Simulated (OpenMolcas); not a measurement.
## Multiconfigurational calculation, with input and output: Ni³⁺

System: Ni³⁺, among 6 point charges of −1.76 e at 2.14 Å, trigonal antiprism (D3d), axial distortion 1.11, whose field is part of the energies.
Method: state-averaged CASSCF, active space 7 electrons in the shell 3d, basis ANO-RCC-VDZP, DKH2 scalar Hamiltonian, spin-orbit coupling by RASSI with atomic mean-field integrals (OpenMolcas).

**The input**
```
&GATEWAY
Coord
1

Ni 0.0 0.0 0.0
Basis=ANO-RCC-VDZP
Group=XYZ
NoMove
AngMom=0.0 0.0 0.0
AMFI
XField
3 Angstrom 0
0.000000 1.867261 1.045437 -1.760000
1.617095 -0.933630 1.045437 -1.760000
1.617095 0.933630 -1.045437 -1.760000
&SEWARD
&RASSCF
FileOrb=start.orb
Symmetry=1
Spin=4
nActEl=7 0 0
Inactive=3 6
Ras2=5 0
CIRoot=10 10 1
SDav=10
CIMx=300
Iter=120 100
PrWF=0.3
OrbListing=Nothing
MaxOrb=0
>>> COPY $Project.JobIph JOB001
&RASSCF
FileOrb=start.orb
Symmetry=1
Spin=2
nActEl=7 0 0
Inactive=3 6
Ras2=5 0
CIRoot=40 40 1
SDav=40
CIMx=300
Iter=120 100
PrWF=0.3
OrbListing=Nothing
MaxOrb=0
>>> COPY $Project.JobIph JOB002
&RASSI
NrOfJobIphs=2 10 40
1 2 3 4 5 6 7 8 9 10
1 2 3 4 5 6 7 8 9 10 11 12 13 14 15 16 17 18 19 20 21 22 23 24 25 26 27
28 29 30 31 32 33 34 35 36 37 38 39 40
IphNames
JOB001
JOB002
EJob
SpinOrbit
DIPRint=1.0
SOCoupling=1000.0
Subsets=2
Property=9
'ANGMOM' 1 'ANGMOM' 2 'ANGMOM' 3 'MLTPL  1' 1 'MLTPL  1' 2 'MLTPL  1' 3
'AMFI' 1 'AMFI' 2 'AMFI' 3
SOProperty=3
'ANGMOM' 1 'ANGMOM' 2 'ANGMOM' 3
```

The file start.orb holds starting orbitals from an earlier step. A driver script formed the levels outside the program, from RASSI's spin-orbit matrix and the active-space energies, averaged over the components of each term or state.

Hardware: 1 thread of Intel Xeon (Sapphire Rapids), 10 GiB of memory available, shared host.

Command:
```bash
OMP_NUM_THREADS=1 MOLCAS_MEM=1689 MOLCAS_PROJECT=a pymolcas a.inp > a.log  # once for each step of the input, in one work folder
```

**Log (extracts)**
```
--- SEWARD ---
Basis set label: NI.ANO-RCC...5S4P2D1F.

      Electronic valence basis set:
      ------------------
      Associated Effective Charge  28.000000 au
      Associated Actual Charge     28.000000 au
      Nuclear Model: Point charge

      Shell  nPrim  nBasis  Cartesian Spherical Contaminant
         s      21       5        X
         p      15       4        X
         d      10       2                 X
         f       6       1                 X
                  Relativistic Douglas-Kroll-Hess integrals:
                    - DKH order of Hamiltonian: 2
                    - DKH order of Properties : 0
                  Atomic mean-field integrals
--- RASSCF ---
Wave function specifications:
      -----------------------------

      Number of closed shell electrons          18
      Number of electrons in active shells       7
      Max number of holes in RAS1 space          0
      Max nr of electrons in RAS3 space          0
      Number of inactive orbitals                9
      Number of active orbitals                  5
      Number of secondary orbitals              20
      Spin quantum number                      1.5
      State symmetry                             1
Orbital specifications:
      -----------------------

      Symmetry species                           1   2
                                                ag  au
      Frozen orbitals                            0   0
      Inactive orbitals                          3   6
      Active orbitals                            5   0
      RAS1 orbitals                              0   0
      RAS2 orbitals                              5   0
      RAS3 orbitals                              0   0
      Secondary orbitals                         7  13
      Deleted orbitals                           0   0
      Number of basis functions                 15  19
      Number of CSFs                            10
      Number of root(s) required                10
      Iter CI   SX   CI       RASSCF       Energy    max ROT     max BLB   max BLB  Level Ln srch  Step   QN
          iter iter root      energy       change     param      element    value   shift minimum  type update
 Nr of preliminary CI iterations:   1
      Total energies have been shifted. Add                -1000.00 au
        1   1    6    0  -524.36063930    0.00E+00   1.61E-01*   8  15 1  6.35E-01*  0.00   0.00    SX    NO
        2   1    7    0  -524.67160599   -3.11E-01* -7.84E-02    6  12 2  4.33E-01*  0.10   0.00    SX    NO
        3   1    6    0  -524.71886872   -4.73E-02* -5.88E-02    4  10 2 -2.17E-01*  0.00   0.00    SX    NO
        4   1    7    0  -524.73673122   -1.79E-02* -4.48E-02    6  12 2  1.70E-01*  0.00   0.00    SX    NO
        5   1    6    0  -524.74425755   -7.53E-03* -1.81E-02    4  10 2 -1.30E-01*  0.00   0.56    LS   YES
        6   1    6    0  -524.75712467   -1.29E-02* -1.91E-03    7  14 1  9.20E-03*  0.00   1.09    QN   YES
        7   1    4    0  -524.75721662   -9.20E-05*  8.11E-05    6  12 2  7.35E-04*  0.00   0.98    QN   YES
        8   1    4    0  -524.75721679   -1.64E-07*  2.31E-05    6  12 2  8.11E-05   0.00   1.09    QN   YES
        9   1    3    0  -524.75721679   -2.91E-09   5.05E-06    6  10 1 -4.53E-06   0.00   0.95    QN   YES
      Convergence after  9 iterations
       10   1    3    0  -524.75721679   -3.62E-11   5.05E-06    6  10 1  5.09E-07   0.00   0.95    QN   YES
      Natural orbitals and occupation numbers for root  1
      sym 1:   1.994986   1.994986   1.000000   1.005014   1.005014
      Natural orbitals and occupation numbers for root  2
      sym 1:   1.902205   1.000000   1.902205   1.097795   1.097795
      Natural orbitals and occupation numbers for root  3
      sym 1:   1.097796   1.000000   1.902204   1.097796   1.902204
::    RASSCF root number  1 Total energy:  -1524.79301327
::    RASSCF root number  2 Total energy:  -1524.79267824
::    RASSCF root number  3 Total energy:  -1524.79267823
::    RASSCF root number  4 Total energy:  -1524.78589665
::    RASSCF root number  5 Total energy:  -1524.78589665
::    RASSCF root number  6 Total energy:  -1524.78077956
::    RASSCF root number  7 Total energy:  -1524.77444185
::    RASSCF root number  8 Total energy:  -1524.69438124
::    RASSCF root number  9 Total energy:  -1524.69438122
::    RASSCF root number 10 Total energy:  -1524.67802099
--- RASSCF ---
Wave function specifications:
      -----------------------------

      Number of closed shell electrons          18
      Number of electrons in active shells       7
      Max number of holes in RAS1 space          0
      Max nr of electrons in RAS3 space          0
      Number of inactive orbitals                9
      Number of active orbitals                  5
      Number of secondary orbitals              20
      Spin quantum number                      0.5
      State symmetry                             1
Orbital specifications:
      -----------------------

      Symmetry species                           1   2
                                                ag  au
      Frozen orbitals                            0   0
      Inactive orbitals                          3   6
      Active orbitals                            5   0
      RAS1 orbitals                              0   0
      RAS2 orbitals                              5   0
      RAS3 orbitals                              0   0
      Secondary orbitals                         7  13
      Deleted orbitals                           0   0
      Number of basis functions                 15  19
      Number of CSFs                            40
      Number of root(s) required                40
      Iter CI   SX   CI       RASSCF       Energy    max ROT     max BLB   max BLB  Level Ln srch  Step   QN
          iter iter root      energy       change     param      element    value   shift minimum  type update
 Nr of preliminary CI iterations:   1
      Total energies have been shifted. Add                -1000.00 au
        1   1    5    0  -524.61772403    0.00E+00   6.02E-03    8  15 1 -1.77E-02*  0.00   0.00    SX    NO
        2   1    6    0  -524.61795612   -2.32E-04* -3.64E-03    6  10 2 -1.67E-02*  0.00   0.00    SX    NO
        3   1    6    0  -524.61801449   -5.84E-05* -3.09E-03    5  11 2  1.10E-02*  0.00   0.00    SX    NO
        4   1    5    0  -524.61804943   -3.49E-05* -2.46E-03    5  11 2 -9.19E-03*  0.00   0.00    SX    NO
        5   1    5    0  -524.61807222   -2.28E-05* -1.09E-03    6  10 2  7.33E-03*  0.00   0.55    LS   YES
        6   1    3    0  -524.61811317   -4.10E-05*  7.35E-06    8  15 1 -3.44E-05   0.00   1.01    QN   YES
        7   1    3    0  -524.61811317   -1.37E-09   3.76E-07    6  10 2 -3.35E-06   0.00   1.03    QN   YES
      Convergence after  7 iterations
        8   1    3    0  -524.61811317   -6.37E-12   3.76E-07    6  10 2 -5.03E-07   0.00   1.03    QN   YES
      Natural orbitals and occupation numbers for root  1
      sym 1:   1.604422   1.669208   1.610764   0.893036   1.222570
      Natural orbitals and occupation numbers for root  2
      sym 1:   1.657045   1.587962   1.636015   0.888942   1.230036
      Natural orbitals and occupation numbers for root  3
      sym 1:   1.501998   1.632507   1.600506   1.164599   1.100391
::    RASSCF root number  1 Total energy:  -1524.69385278
::    RASSCF root number  2 Total energy:  -1524.69385277
::    RASSCF root number  3 Total energy:  -1524.69201815
::    RASSCF root number  4 Total energy:  -1524.69201814
::    RASSCF root number  5 Total energy:  -1524.69139370
::    RASSCF root number  6 Total energy:  -1524.69097228
::    RASSCF root number  7 Total energy:  -1524.68921426
::    RASSCF root number  8 Total energy:  -1524.68921425
::    RASSCF root number  9 Total energy:  -1524.68715183
::    RASSCF root number 10 Total energy:  -1524.66816008
::    RASSCF root number 11 Total energy:  -1524.66816008
::    RASSCF root number 12 Total energy:  -1524.66394855
::    RASSCF root number 13 Total energy:  -1524.66394854
::    RASSCF root number 14 Total energy:  -1524.66200595
::    RASSCF root number 15 Total energy:  -1524.65673404
::    RASSCF root number 16 Total energy:  -1524.65612494
::    RASSCF root number 17 Total energy:  -1524.65612494
::    RASSCF root number 18 Total energy:  -1524.65557910
::    RASSCF root number 19 Total energy:  -1524.65327022
::    RASSCF root number 20 Total energy:  -1524.65327022
::    RASSCF root number 21 Total energy:  -1524.65004175
::    RASSCF root number 22 Total energy:  -1524.65004173
::    RASSCF root number 23 Total energy:  -1524.64761960
::    RASSCF root number 24 Total energy:  -1524.64697459
::    RASSCF root number 25 Total energy:  -1524.64367711
::    RASSCF root number 26 Total energy:  -1524.64367710
::    RASSCF root number 27 Total energy:  -1524.64104457
::    RASSCF root number 28 Total energy:  -1524.64104457
::    RASSCF root number 29 Total energy:  -1524.56406949
::    RASSCF root number 30 Total energy:  -1524.56400062
--- RASSI ---
SPIN-FREE ENERGIES:
  (Shifted by EMIN (a.u.) =      -1524.7930132660)

 SF State       Relative EMIN(au)   Rel lowest level(eV)    D:o, cm**(-1)      L_eff

     1             0.0000000000        0.0000000000              0.0000         3.0
     2             0.0003350276        0.0091165646             73.5301         3.0
     3             0.0003350356        0.0091167819             73.5318         3.0
     4             0.0071166125        0.1936528912           1561.9159         3.0
     5             0.0071166180        0.1936530410           1561.9171         3.0
     6             0.0122337053        0.3328960806           2684.9880         3.0
     7             0.0185714126        0.5053538825           4075.9539         3.0
     8             0.0986320221        2.6839140483          21647.2267         1.0
     9             0.0986320487        2.6839147744          21647.2325         1.0
    11             0.0991604840        2.6982942299          21763.2107         4.0
    12             0.0991604916        2.6982944362          21763.2123         4.0
    13             0.1009951200        2.7482172200          22165.8667         4.0
    14             0.1009951215        2.7482172613          22165.8671         4.0
    15             0.1016195672        2.7652092945          22302.9171         4.0
    16             0.1020409862        2.7766766892          22395.4078         4.0
    17             0.1037990081        2.8245149026          22781.2490         4.0
    18             0.1037990143        2.8245150711          22781.2504         4.0
    19             0.1058614343        2.8806363763          23233.8993         4.0
    10             0.1149922771        3.1290992677          25237.8876         1.0
    20             0.1248531816        3.3974281499          27402.1060         4.9
    21             0.1248531838        3.3974282086          27402.1065         4.9
    22             0.1290647201        3.5120299503          28326.4319         3.7
    23             0.1290647254        3.5120300937          28326.4330         3.7
    24             0.1310073135        3.5648906092          28752.7818         2.5
    25             0.1362792250        3.7083466276          29909.8327         4.6
    26             0.1368883223        3.7249210105          30043.5141         3.6
    27             0.1368883264        3.7249211227          30043.5150         3.6
    28             0.1374341699        3.7397742814          30163.3138         4.6
    29             0.1397430451        3.8026019749          30670.0533         4.8
    30             0.1397430494        3.8026020934          30670.0543         4.8
    31             0.1429715164        3.8904531552          31378.6209         4.8
    32             0.1429715354        3.8904536715          31378.6250         4.8
    33             0.1453936664        3.9563632152          31910.2213         4.7
    34             0.1460386774        3.9739148569          32051.7849         2.7
    35             0.1493361555        4.0636438073          32775.4977         2.2
    36             0.1493361652        4.0636440717          32775.4998         2.2
    37             0.1519686979        4.1352789357          33353.2739         2.4
    38             0.1519687009        4.1352790187          33353.2746         2.4
    39             0.2289437809        6.2298776511          50247.3519         3.0
    40             0.2290126412        6.2317514361          50262.4650         3.0
Eigenvalues of complex Hamiltonian:
   -----------------------------------
  (Shifted by EMIN (a.u.) =      -1524.7930132660)

 SO State       Relative EMIN(au)   Rel lowest level(eV)    D:o, cm**(-1)     J-value

     1            -0.0048981325        0.0000000000              0.0000         4.0
     2            -0.0048981325        0.0000000000              0.0000         4.0
     3            -0.0036639392        0.0335841125            270.8741         3.9
     4            -0.0036639392        0.0335841125            270.8741         3.9
     5            -0.0025718007        0.0633027139            510.5708         3.4
     6            -0.0025718007        0.0633027139            510.5708         3.4
     7            -0.0009713957        0.1068519535            861.8191         3.4
     8            -0.0009713957        0.1068519535            861.8191         3.4
     9             0.0007607542        0.1539861525           1241.9821         2.7
    10             0.0007607542        0.1539861525           1241.9821         2.7
    11             0.0023339793        0.1967957895           1587.2651         2.6
    12             0.0023339793        0.1967957895           1587.2651         2.6
    13             0.0069838768        0.3233259464           2607.7996         2.9
    14             0.0069838768        0.3233259464           2607.7996         2.9
    15             0.0071626115        0.3281895651           2647.0274         2.9
    16             0.0071626115        0.3281895651           2647.0274         2.9
    17             0.0082384752        0.3574653068           2883.1521         2.6
    18             0.0082384752        0.3574653068           2883.1521         2.6
    19             0.0099451647        0.4039066939           3257.7272         2.1
    20             0.0099451647        0.4039066939           3257.7272         2.1
    21             0.0110371774        0.4336218726           3497.3963         1.8
    22             0.0110371774        0.4336218726           3497.3963         1.8
    23             0.0126905946        0.4786136467           3860.2794         1.7
    24             0.0126905946        0.4786136467           3860.2794         1.7
    25             0.0198468562        0.6733454472           5430.8973         2.0
    26             0.0198468562        0.6733454472           5430.8973         2.0
    27             0.0211175010        0.7079214538           5709.7716         1.8
    28             0.0211175010        0.7079214538           5709.7716         1.8
    29             0.0959927774        2.7453815195          22142.9953         2.4
    30             0.0959927774        2.7453815195          22142.9953         2.4
    31             0.0966072602        2.7621024468          22277.8586         1.2
    32             0.0966072602        2.7621024468          22277.8586         1.2
    33             0.0972811391        2.7804396259          22425.7580         1.8
    34             0.0972811391        2.7804396259          22425.7580         1.8
    35             0.0978774124        2.7966650511          22556.6248         2.8
    36             0.0978774124        2.7966650511          22556.6248         2.8
    37             0.0983408736        2.8092764722          22658.3428         3.0
    38             0.0983408736        2.8092764722          22658.3428         3.0
    39             0.0987719902        2.8210077513          22752.9620         3.3
    40             0.0987719902        2.8210077513          22752.9620         3.3
    41             0.0994541699        2.8395708070          22902.6831         1.6
Weights of the five most important spin-orbit-free states for each spin-orbit state.

 SO State  Total energy (au)           Spin-free states, spin, and weights
 -------------------------------------------------------------------------------------------------------
    1        -0.004898       1 1.5  0.4302    2 1.5  0.2694    3 1.5  0.2694    4 1.5  0.0133    5 1.5  0.0133
    2        -0.004898       1 1.5  0.4302    2 1.5  0.2694    3 1.5  0.2694    4 1.5  0.0133    5 1.5  0.0133
    3        -0.003664       1 1.5  0.4565    3 1.5  0.2167    2 1.5  0.2167    4 1.5  0.0487    5 1.5  0.0487
    4        -0.003664       1 1.5  0.4565    3 1.5  0.2167    2 1.5  0.2167    4 1.5  0.0487    5 1.5  0.0487
    5        -0.002572       2 1.5  0.4042    3 1.5  0.4042    5 1.5  0.0816    4 1.5  0.0816    6 1.5  0.0242
    6        -0.002572       2 1.5  0.4042    3 1.5  0.4042    5 1.5  0.0816    4 1.5  0.0816    6 1.5  0.0242
    7        -0.000971       3 1.5  0.3339    2 1.5  0.3339    4 1.5  0.1152    5 1.5  0.1152    1 1.5  0.0903
    8        -0.000971       3 1.5  0.3339    2 1.5  0.3339    4 1.5  0.1152    5 1.5  0.1152    1 1.5  0.0903
    9         0.000761       1 1.5  0.4410    3 1.5  0.1841    2 1.5  0.1841    6 1.5  0.0824    5 1.5  0.0486
   10         0.000761       1 1.5  0.4410    3 1.5  0.1841    2 1.5  0.1841    6 1.5  0.0824    5 1.5  0.0486
   11         0.002334       1 1.5  0.3336    2 1.5  0.2670    3 1.5  0.2670    4 1.5  0.0621    5 1.5  0.0621
   12         0.002334       1 1.5  0.3336    2 1.5  0.2670    3 1.5  0.2670    4 1.5  0.0621    5 1.5  0.0621
```

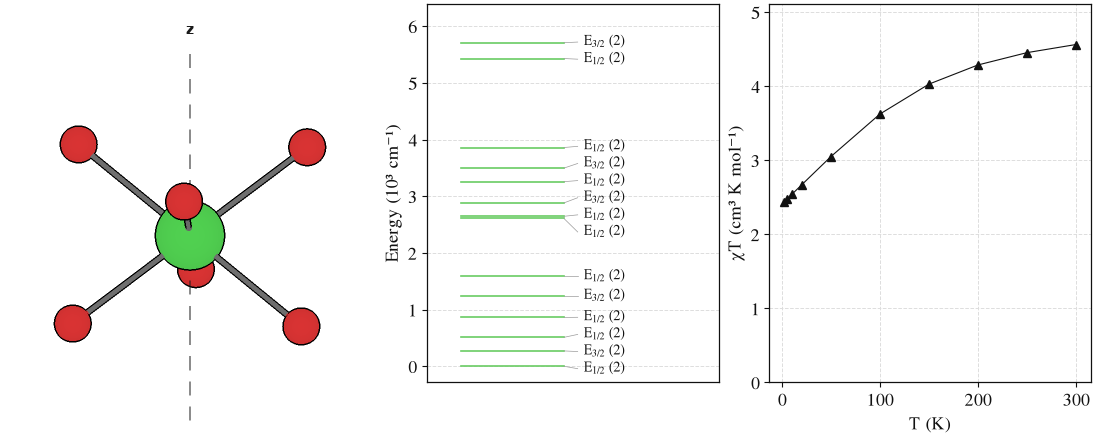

Figure 1. Ni³⁺ (3d⁷) among 6 point charges of −1.76 e at 2.14 Å, arranged as: trigonal antiprism (D3d), axial distortion 1.11, with its levels and susceptibility. Labels give the representation in O, Td, D4 or D3 as the site allows (double group for half-integer spin) where it could be assigned and, in brackets, the degeneracy; spin-free states, where drawn, share the zero of the spin-orbit levels. Powder susceptibility by Van Vleck's formula. The ground level is E₁/₂, a Kramers doublet, 100 % from states of spin multiplicity 4. Its principal g values are 2.21, 6.01 and 6.01, easy-plane. The next level lies at 271 cm⁻¹ (E₃/₂). χT is 2.44 cm³ K mol⁻¹ at 2 K and 4.56 at 300 K, an effective moment of 6.04 μB.

**Summary**

| quantity | value |
| --- | --- |
| outcome | converged |
| energy of the lowest spin-free term | −1524.79301 hartree |
| energy of the lowest spin-orbit level | −1524.79791 hartree |
| largest spread among components of a term | 0.0 cm⁻¹ |
| wall time | 10 s |

**Notes**

Without dynamic correlation the splittings between terms come out too large, often by 20 to 50 %. Limits: point charges lack covalency, field too small at true ligand charges; small active space favours high spin, ground spin may be wrong.
